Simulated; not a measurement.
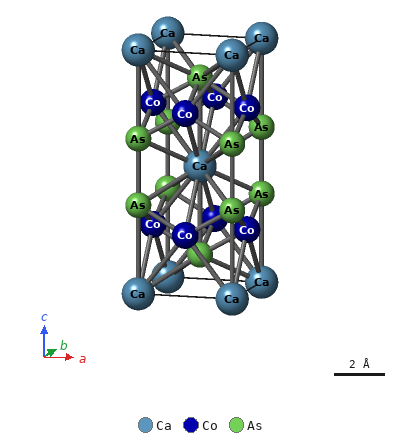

The structure (ball-and-stick view of the cell 2 times as large as that of the calculation, set on its symmetry axes, seen slightly off an axis). An atom can appear more than once, as a periodic image.

## Single-point calculation of CaCo2As2

CaCo2As2 (I4/mmm, 5 atoms in the cell), computed with DFT PBE, scalar-relativistic, plane waves, PAW, spin-polarised.

The structure derives from a Materials Project entry. Figures and captions count atoms from 1; the log counts them from 0 in places.

### Input
```yaml
crystal:
  lattice:
    - [-2.0043614094, 2.0043614094, 5.0470084001]
    - [2.0043614094, -2.0043614094, 5.0470084001]
    - [2.0043614094, 2.0043614094, -5.0470084001]
  atoms:
    - { symbol: Ca, position: [0.0, 0.0, 0.0] }
    - { symbol: Co, position: [0.75, 0.25, 0.5], spin: 3.0 }
    - { symbol: Co, position: [0.25, 0.75, 0.5], spin: 3.0 }
    - { symbol: As, position: [0.36348384, 0.36348384, 0.0] }
    - { symbol: As, position: [0.63651616, 0.63651616, 0.0] }
basis:
  ecutwfc: 420
kpoints:
  mp_grid: { grid: [12, 12, 12] }
hamiltonian:
  xc: pbe
scf:
  occupations: { method: gaussian, width: 0.1 }
  lower_state_search: "off"
output:
  forces: true
  stress: true
  eigenvalues: true
  populations: true
  write_density: true
  write_potential: true
  elf: true
  volumetric_format: npy
magnetization:
  spin_polarized: true
```

Run on 1 thread of Intel Xeon @ 2.80GHz (Skylake/Cascade Lake), 24 GiB of memory available, shared host.

Launched with:
```bash
dft run input.yaml --threads 1 --pin off --max-ram 2560MiB --backend cpu --events-out ev --progress --plain --runs-dir out
```

### Output
```
Engine: dft, x86_64-unknown-linux-gnu
Pseudopotentials: kind: paw
Pseudopotential: Ca, paw, valence charge 10, recommended cutoff 420 eV (normal), Ca.paw
Pseudopotential: Co, paw, valence charge 17, recommended cutoff 420 eV (normal), Co.paw
Pseudopotential: As, paw, valence charge 15, recommended cutoff 420 eV (normal), As.paw
Functional definition: PBE
  parameter kappa = 0.804
  parameter beta = 0.06672455060314922
  exchange = pbe_x(kappa = kappa, mu = beta*pi^2/3)
  correlation = pbe_c(beta = beta)
Crystal: 5 atoms, lattice volume = 81.105 Å³
Basis set: ecut = 420 eV, 1605 PW (Γ), exchange–correlation on 80×80×80 points (8 copies of the dense FFT grid, shifted against one another)
Bands: 48, of which v1, the nominal top of the filled ones, is band 37 counted from 1 (36 counted from 0)
Symmetry: 16 space group operations
Space group: I4/mmm (ITA 139), of the structure as read, at distance tolerance 4.3e-5 Å
Magnetic group: BNS 139.531 (UNI 1191), of the structure as read, at distance tolerance 4.3e-5 Å
k-points: 163 of 1728
Non-local potential: Ca, projectors of the file, l = 0: 3, l = 1: 2, l = 2: 2
Non-local potential: Co, projectors of the file, l = 0: 3, l = 1: 2, l = 2: 3, l = 3: 1
Non-local potential: As, projectors of the file, l = 0: 2, l = 1: 2, l = 2: 3, l = 3: 1
PAW form: soft (Blöchl's): semilocal exchange-correlation on the pseudo side does not see the compensation charge
PAW one-centre angular grid: Ca, 110 points (default); XC on 64 Gauss nodes
PAW one-centre angular grid: Co, 590 points (default); XC on 64 Gauss nodes
PAW one-centre angular grid: As, 590 points (default); XC on 64 Gauss nodes
Initial density: superposition of atomic densities (chi_scale 0.1, normalization cell, long waves kept (reshape's long-wave potential 0.00 eV rms))
Starting moments: Σ|m| = 6 μB on 2 of 5 sites
Initial wavefunctions: pseudopotential atomic-orbital guess
Functional: x = pbe(κ = 0.804, μ = 0.2195149727645171), c = pbe(β = 0.06672455060314922)
iter 1 solved again at ethr=2.84e-3 eV; its pass at ethr=3.10e-3 eV (dr2=2.10e0 eV) is discarded
SCF iter   1: F=—  HF=-21783.660905 eV  |F-HF|=—  |Δ(HF+E_count)|=         —  Δρ=1.08e-1 (↑1.08e-1 ↓7.79e-2)  dr2=2.26e0  dr2_m=6.04e0  M=2.840 μB ∫|m|=3.432 μB  β_m=0.30  ethr=2.84e-3  ⟨swp⟩=1.0  Hψ=85435  notcnv=0
preconditioner: auto → Kerker (q_TF=auto, 2.687 Å⁻¹)  [metal: Δε(μ)=0.004 eV  Ē_g=10.684 eV  σ=0.100 eV  W_gap=0.02  n_scr=32 (ndim 8)  ℏωp=24.7 eV  f_vac=0.000  D(μ)=3.88/eV (n_scr^D=32)]
spin=Collinear: Kerker preconditioning applied to the charge; magnetization (m = ρ↑ − ρ↓) channel mixes plain (no charge-response kernel on spin).
SCF iter   2: F=—  HF=-21783.359696 eV  |F-HF|=—  |Δ(HF+E_count)|=   3.01e-1  Δρ=1.02e-1 (↑9.46e-2 ↓1.02e-1)  dr2=1.12e0  dr2_m=7.06e0  M=2.682 μB ∫|m|=3.271 μB  β_m=0.30  ethr=2.84e-3  ⟨swp⟩=2.1  Hψ=19490  notcnv=0  defer=2
Mixer restart at iter 2: flushing history
spin-set hold released at iteration 2 (the charge has settled, or the pull on large starting moments outlasts its swing): the magnetisation degrees of freedom join the quasi-Newton model from the next iteration; the mixer history was flushed
SCF iter   3: F=—  HF=-21783.714390 eV  |F-HF|=—  |Δ(HF+E_count)|=   3.55e-1  Δρ=8.03e-2 (↑7.85e-2 ↓8.03e-2)  dr2=6.54e-1  dr2_m=4.59e0  M=2.470 μB ∫|m|=3.008 μB  β_m=0.54  ethr=1.51e-3  ⟨swp⟩=2.0  Hψ=20219  notcnv=0  defer=620
SCF iter   4: F=—  HF=-21784.493904 eV  |F-HF|=—  |Δ(HF+E_count)|=   7.80e-1  Δρ=4.37e-2 (↑3.64e-3 ↓4.37e-2)  dr2=1.21e0  dr2_m=3.75e-1  M=1.633 μB ∫|m|=1.910 μB  β_m=0.51  ethr=8.84e-4  ⟨swp⟩=3.1  Hψ=31969  notcnv=0  defer=721
SCF iter   5: F=—  HF=-21784.415959 eV  |F-HF|=—  |Δ(HF+E_count)|=   7.79e-2  Δρ=1.20e-2 (↑1.20e-2 ↓3.71e-3)  dr2=9.08e-2  dr2_m=2.26e-2  M=1.432 μB ∫|m|=1.670 μB  β_m=0.57  ethr=8.84e-4  ⟨swp⟩=2.5  Hψ=24081  notcnv=0  defer=979
SCF iter   6: F=—  HF=-21784.418421 eV  |F-HF|=—  |Δ(HF+E_count)|=   2.46e-3  Δρ=4.35e-3 (↑4.35e-3 ↓2.77e-3)  dr2=2.34e-2  dr2_m=2.22e-3  M=1.376 μB ∫|m|=1.553 μB  β_m=0.78  ethr=1.23e-4  ⟨swp⟩=2.0  Hψ=20713  notcnv=0  defer=987
SCF iter   7: F=—  HF=-21784.425004 eV  |F-HF|=—  |Δ(HF+E_count)|=   6.58e-3  Δρ=3.45e-3 (↑3.45e-3 ↓2.82e-3)  dr2=2.31e-2  dr2_m=1.04e-4  M=1.373 μB ∫|m|=1.516 μB  β_m=0.89  ethr=3.17e-5  ⟨swp⟩=2.0  Hψ=19568  notcnv=0  defer=987
SCF iter   8: F=—  HF=-21784.422742 eV  |F-HF|=—  |Δ(HF+E_count)|=   2.26e-3  Δρ=4.61e-4 (↑4.53e-4 ↓4.61e-4)  dr2=4.84e-4  dr2_m=2.10e-6  M=1.367 μB ∫|m|=1.497 μB  β_m=0.95  ethr=3.12e-5  ⟨swp⟩=2.0  Hψ=17221  notcnv=0  defer=987
SCF iter   9: F=—  HF=-21784.422778 eV  |F-HF|=—  |Δ(HF+E_count)|=   3.58e-5  Δρ=5.12e-4 (↑4.21e-4 ↓5.12e-4)  dr2=5.86e-4  dr2_m=1.72e-6  M=1.366 μB ∫|m|=1.496 μB  β_m=0.95  ethr=6.54e-7  ⟨swp⟩=2.0  Hψ=20507  notcnv=0  defer=987
SCF iter  10: F=—  HF=-21784.422726 eV  |F-HF|=—  |Δ(HF+E_count)|=   5.20e-5  Δρ=1.81e-4 (↑1.34e-4 ↓1.81e-4)  dr2=7.73e-5  dr2_m=4.74e-7  M=1.366 μB ∫|m|=1.495 μB  β_m=0.79  ethr=6.54e-7  ⟨swp⟩=1.9  Hψ=22370  notcnv=0  defer=987
SCF iter  11: F=—  HF=-21784.422734 eV  |F-HF|=—  |Δ(HF+E_count)|=   8.36e-6  Δρ=2.34e-5 (↑1.59e-5 ↓2.34e-5)  dr2=3.27e-6  dr2_m=6.46e-8  M=1.365 μB ∫|m|=1.495 μB  β_m=0.89  ethr=1.04e-7  ⟨swp⟩=1.9  Hψ=19670  notcnv=0  defer=987
SCF iter  12: F=—  HF=-21784.422734 eV  |F-HF|=—  |Δ(HF+E_count)|=   2.34e-7  Δρ=1.03e-5 (↑7.83e-6 ↓1.03e-5)  dr2=3.85e-7  dr2_m=1.54e-8  M=1.365 μB ∫|m|=1.495 μB  β_m=0.93  ethr=4.41e-9  ⟨swp⟩=2.0  Hψ=18940  notcnv=0  defer=987
SCF iter  13: F=—  HF=-21784.422734 eV  |F-HF|=—  |Δ(HF+E_count)|=   1.40e-8  Δρ=1.13e-5 (↑1.13e-5 ↓9.12e-6)  dr2=2.73e-7  dr2_m=1.29e-9  M=1.365 μB ∫|m|=1.495 μB  β_m=0.85  ethr=1.35e-10  ⟨swp⟩=13.0  Hψ=97709  notcnv=0
SCF iter  14: F=-21784.422734 eV  HF=-21784.422734 eV  |F-HF|=5.60e-9  |Δ(HF+E_count)|=   3.08e-8  Δρ=1.64e-6 (↑1.64e-6 ↓9.87e-7)  dr2=5.69e-9  dr2_m=1.34e-10  M=1.365 μB ∫|m|=1.495 μB  ethr=1.35e-10  ⟨swp⟩=6.0  Hψ=85719  notcnv=0
SCF 1 converged in 14 iterations: F = -21784.422734 eV  dr2 = 5.69e-9
  greatest PAW one-centre occupation: 1.001 electrons in one spin orbital (limit 2), on the Co atom at site 2 (counted from 0), in its partial waves of l = 1
```

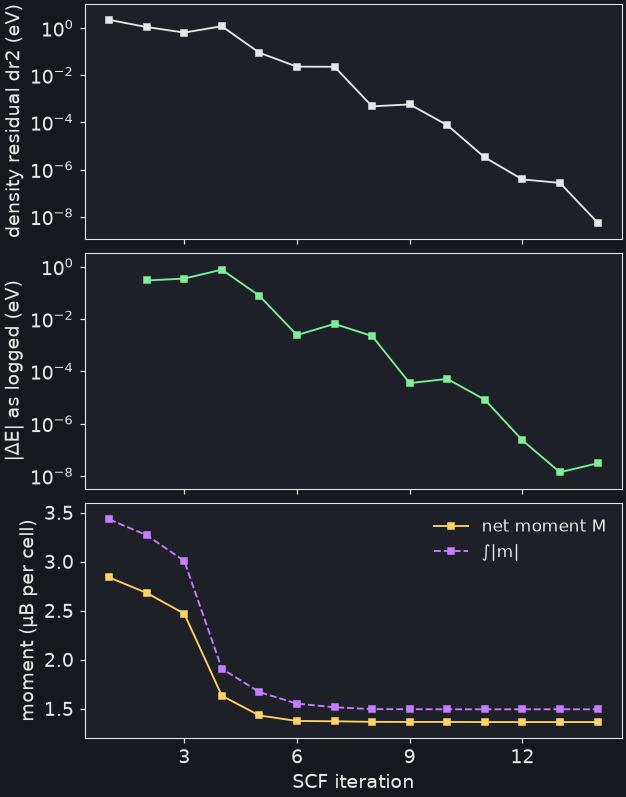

Convergence of the self-consistent field: density residual dr2, size of the energy change and magnetic moment against the SCF iteration. The residual falls almost steadily, with no more than small rises. The net moment goes from 2.8 to 1.4 μB per cell.

```
SCF converged after 14 iterations
Magnetization: 1.3654 μB (37.6827 up, 36.3173 down)
Absolute magnetization: 1.4958 μB (∫|ρ↑−ρ↓|, with the PAW one-centre terms)
Spin contamination: 0.0286 ħ² per cell (⟨S²⟩ above its minimum at these occupations)
Per-site moments (μB) at R_I (Å): [(0.009387666035186041, 1.3001148950067336), (0.6694491559074818, 0.9522991787606641), (0.669449155907482, 0.9522991787606641), (0.005356116253331468, 0.9522991787606641), (0.005356116253331395, 0.9522991787606641)]
Free energy (F): -21784.422734 eV
Harris-Foulkes:  -21784.422734 eV  (|F-HF|=5.60e-9)
Internal energy: -21784.409805 eV  (E = F + TS)
E sigma→0 (E₀):  -21784.416270 eV
Entropy (-TS):   -0.012929 eV (-2.586 meV/atom)
Fermi energy:    13.884887 eV
--- Per-component energies (eV) ---
  E_band       = -1099.489952
  E_kinetic    = 1400.699618
  E_local      = -11694.397789  (includes V_loc(G=0)·N_el)
  E_nonlocal   = -356.211377
  E_hartree    = 5445.044179
  E_xc         = -616.216986
  E_vxc        = -743.816067  (∫ρ·V_xc dr)
  E_paw        = -7569.433224  (= ΣΔE_a)
  E_vpaw       = -595.860091  (= ΣTr[D̂ρ^β])
  E_aug_tail   = 0.000219  (compensation charges beyond the density's cutoff)
  E_ewald      = -8393.894446
  E_smearing   = -0.012929  (= −TS)
  E_closure    = 0.000000  (closes the sum)
  Σ components = -21784.422734   (vs F -21784.422734, Δ=0.00e0)
--- Forces (eV/Å), atoms counted from 1 ---
  atom   1  Ca     0.00000000     0.00000000     0.00000000
  atom   2  Co     0.00000000     0.00000000     0.00000000
  atom   3  Co     0.00000000     0.00000000     0.00000000
  atom   4  As     0.00000000    -0.00000000     0.37087110
  atom   5  As     0.00000000     0.00000000    -0.37087110
  max |Σ_I F_I| component: 5.55e-17 eV/Å
--- Stress (GPa, compression-positive) ---
        2.350992      -0.000000       0.000000
       -0.000000       2.350992      -0.000000
        0.000000       0.000000       2.878028
  P = ⅓ Tr σ = 2.5267 GPa (25.267 kbar)
--- Band table (eV; the first three rows and the last of 326) ---
  k-point 0 ↑: bands = ["-81.3003", "-81.2934", "-44.7487", "-44.7487", "-44.7081", "-44.7081", "-44.3987", "-44.3902", "-27.0407", "-22.1274", "-22.1049", "-22.1049", "-22.0942", "-22.0942", "-22.0881", "-22.0448", "-22.0438", "-22.0312", "-22.0272", "-8.0908", "-8.0908", "-8.0603", "0.3570", "3.1983", "7.5045", "9.8486", "9.8486", "10.3104", "10.5600", "10.5863", "10.5863", "12.3270", "12.4523", "12.6737", "12.8332", "12.8332", "12.8901", "14.5381", "15.2256", "15.2256", "16.5729", "17.4263", "17.6258", "17.8224", "18.3846", "18.9465", "18.9465", "19.8316"]
  k-point 1 ↑: bands = ["-81.3000", "-81.2936", "-44.7491", "-44.7457", "-44.7111", "-44.7078", "-44.3984", "-44.3904", "-27.0402", "-22.1274", "-22.1052", "-22.1050", "-22.0944", "-22.0942", "-22.0880", "-22.0446", "-22.0438", "-22.0312", "-22.0274", "-8.0974", "-8.0952", "-8.0589", "0.4491", "3.1846", "7.5875", "9.6328", "9.8505", "10.3157", "10.3652", "10.6179", "10.6370", "12.3008", "12.4462", "12.5907", "12.6053", "12.7664", "13.1215", "14.1275", "14.7791", "15.8284", "16.9857", "17.3003", "17.9714", "18.2825", "18.4533", "18.9649", "19.0442", "19.7880"]
  k-point 2 ↑: bands = ["-81.2994", "-81.2942", "-44.7500", "-44.7376", "-44.7195", "-44.7071", "-44.3976", "-44.3911", "-27.0387", "-22.1274", "-22.1060", "-22.1052", "-22.0949", "-22.0940", "-22.0878", "-22.0440", "-22.0436", "-22.0310", "-22.0277", "-8.1137", "-8.1070", "-8.0551", "0.7046", "3.1520", "7.7675", "9.2274", "9.6786", "9.8537", "10.5251", "10.6785", "10.7832", "12.2181", "12.3840", "12.4308", "12.4456", "12.6018", "13.2625", "13.6639", "14.2457", "16.7853", "17.2176", "17.2681", "18.2543", "18.2956", "18.8825", "19.0314", "19.6239", "20.1196"]
  k-point 162 ↓: bands = ["-80.5027", "-80.4957", "-43.8910", "-43.8910", "-43.8490", "-43.8490", "-43.7817", "-43.7728", "-27.0333", "-22.1283", "-22.1054", "-22.1054", "-22.0908", "-22.0908", "-22.0872", "-22.0426", "-22.0390", "-22.0277", "-22.0263", "-8.0799", "-8.0799", "-8.0716", "1.3798", "1.6095", "8.4747", "10.2874", "10.2874", "10.3104", "10.3104", "10.9332", "11.5655", "12.3216", "13.0752", "13.3723", "13.3723", "14.1384", "14.1910", "14.9064", "15.4253", "16.4497", "16.6364", "16.6364", "17.5864", "18.1023", "18.3420", "18.3420", "19.7580", "19.8431"]
--- Löwdin populations: 5 sites ---
  site symbol       q [e]    m [muB]
     0     Ca      8.4365    -0.0071
     1     Co     16.6786     0.6576
     2     Co     16.6786     0.6576
     3     As     15.6221     0.0453
     4     As     15.6221     0.0453
  spilling = 0.013001 (of n_electrons = 74.000000)
```

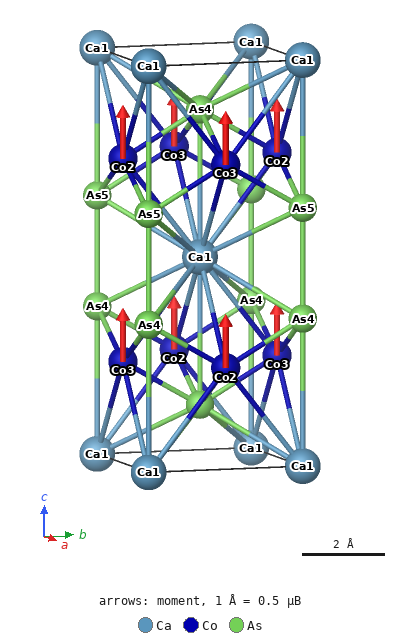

Magnetic moments of the sites as red arrows (ball-and-stick view of the cell 2 times as large as that of the calculation, set on its symmetry axes, seen slightly off an axis; atoms are numbered from 1 in the order of the input); small moments hardly show. The run is collinear, so the axis drawn is arbitrary. Site moments: Co2, Co3 (0.67 μB). They are counted near the atoms and needn't add up to the moment of the cell.

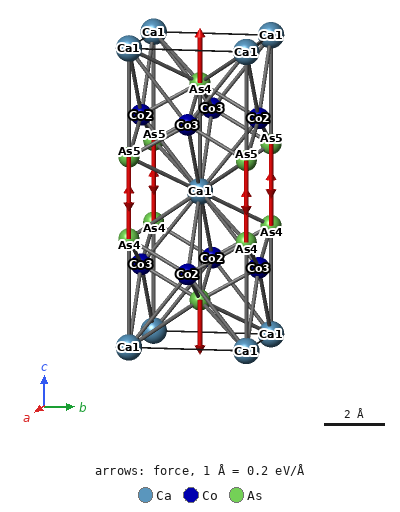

Forces on the atoms as red arrows (ball-and-stick view of the cell 2 times as large as that of the calculation, set on its symmetry axes, seen slightly off an axis; atoms are numbered from 1 in the order of the input). The largest act on As4, As5 (0.37 eV/Å). The geometry is not a stationary point of this energy.

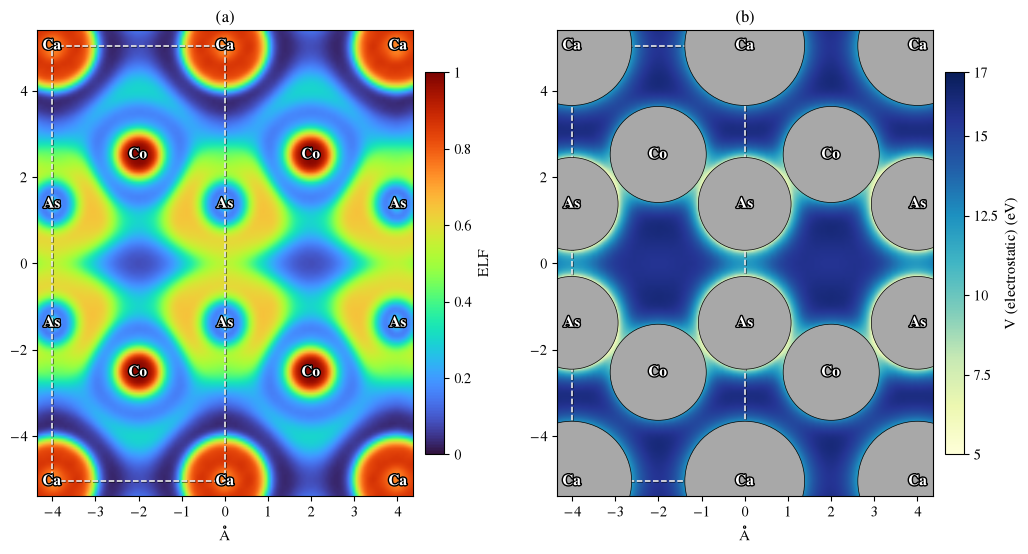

(a) electron localisation function; (b) electrostatic potential (local pseudopotential plus Hartree) felt by an electron on the (100) plane of the conventional cell. Grey discs, where drawn, cover atomic cores. Co–As (2.31 Å): the ELF is about 0.40 at the midpoint. As–As (2.76 Å): the ELF peaks at about 0.60 between the atoms. Ca–Co (3.22 Å): the ELF is about 0.15 at the midpoint (no shared electron pair). The strong features right at Ca and Co lie inside the PAW spheres (semicore, d or f shells) and say nothing about bonding. Outside the cores the potential energy rises away from the atoms and is highest about 1.7 Å from the nearest atoms; outside the discs it spans about 10 eV, and its zero is arbitrary. Core electrons are frozen (PAW), so the fields are smoothed inside the atomic spheres.

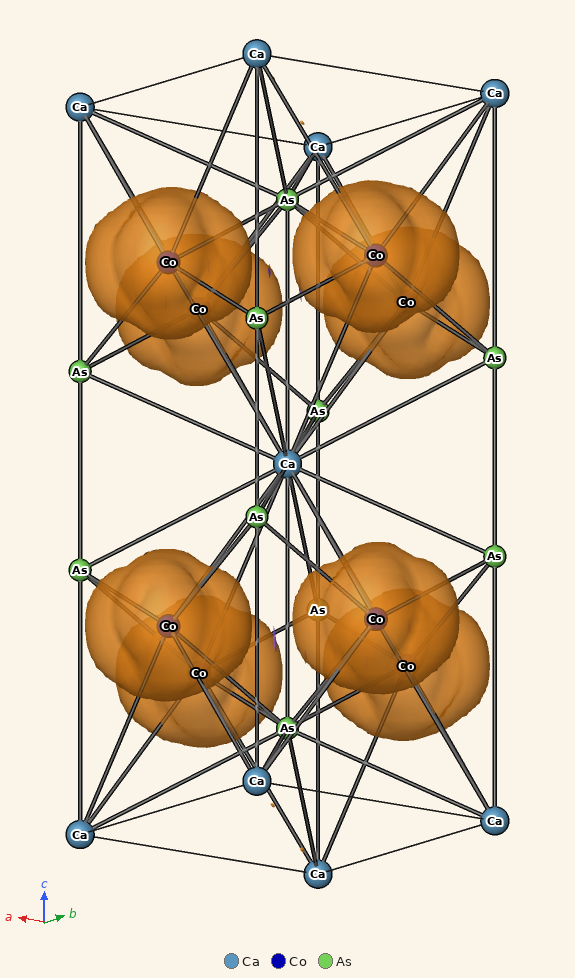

Isosurfaces of the spin density (up minus down) at +0.008 (orange) and −0.008 e/Å³ (purple), seen at an oblique angle. Sticks mark near contacts. The outline is the cell set on symmetry axes. The cell of the calculation (5 atoms) carries 1.4 μB net.

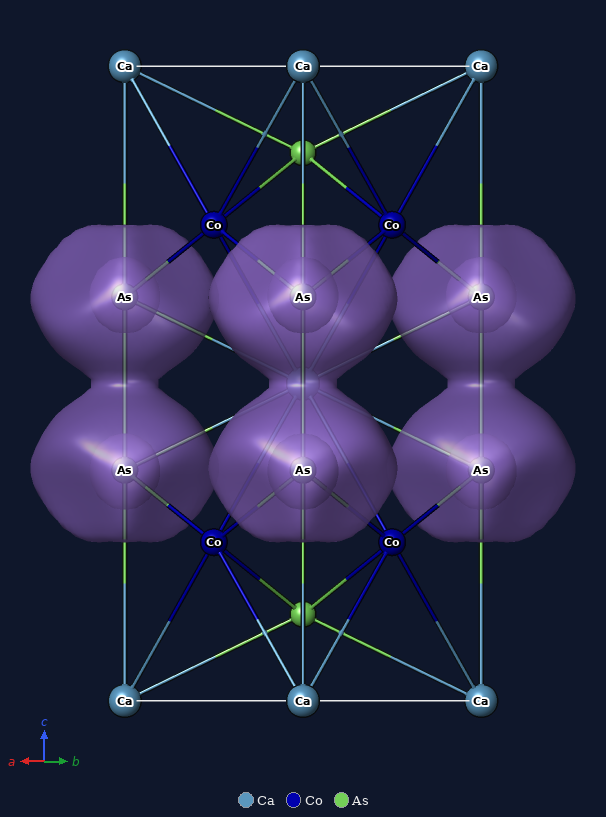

Isosurface of the ELF at 0.45 (purple), seen along [110]. Core shells and regions of very low density are left out. Sticks mark near contacts. The outline is the cell set on symmetry axes. Values along the shortest contacts: Co–As (2.31 Å): the ELF is about 0.40 at the midpoint. As–As (2.76 Å): the ELF peaks at about 0.60 between the atoms.

### Results in brief

```csv
quantity,value
outcome,converged
space group (tolerance 0.01 Å),I4/mmm (139)
electrons treated,74
free energy,−21784.4227 eV
Fermi energy,13.885 eV
gap on the k-point mesh,none (metallic)
net moment of the cell,1.37 μB
integrated absolute moment,1.50 μB
pressure,2.53 GPa
largest force (length of the vector),0.371 eV/Å
wall time,2.4 min
peak memory,1 GiB
```
